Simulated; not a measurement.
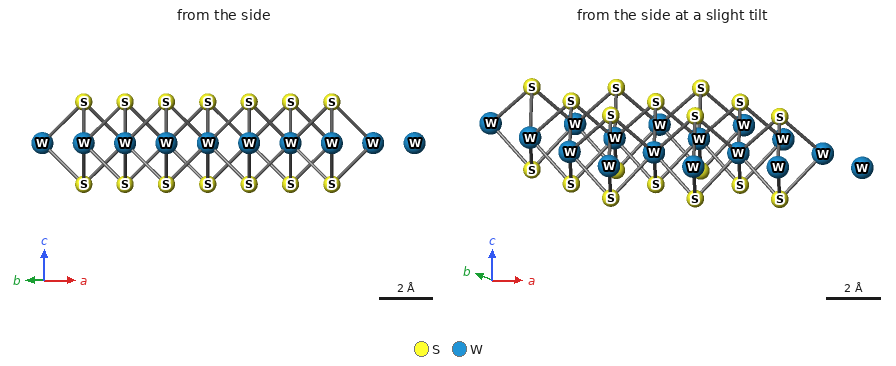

A ball-and-stick picture of a periodic sheet, seen from the side and from the side at a slight tilt. The surface normal points up in side views; the vacuum is left out. 3×3 cells are drawn in the plane, with atoms at the edges repeated.

The cell holds 1 W, 2 S.

Question: What do the upper and lower surfaces expose?

Answer: The top face ends in S, the bottom face in S. The two faces are alike.

Question: What is its extent along the surface normal?

Answer: About 3.1 Å from the lowest to the highest atom.

Question: What is the stacking of atomic planes, top to bottom?

Answer: Three planes: S / W / S.

Question: Describe the bonding.

Answer: Each S has three W in a trigonal pyramidal arrangement at about 2.4 Å. W bonds to six S in a trigonal prismatic arrangement at about 2.4 Å. Not all metal-metal contacts are counted. The bonds build WS2 layers parallel to the surface.

The cell started as a structure listed in the Materials Project, with elements exchanged, so it need not be a known form of the compound. A relaxation with DFT PBEsol, scalar-relativistic, plane waves, PAW gave the geometry drawn.

Timing: the PBEsol cell relaxation behind this (3 atoms in its input) needed 30 s on one thread of Arm Neoverse V1, with a peak memory of 0.39 GiB. Command: `dft run input.yaml --threads 1 --pin off --max-ram 2560MiB --backend cpu --events-out ev --progress --plain --runs-dir out`. The host was shared, and the program was a development build.
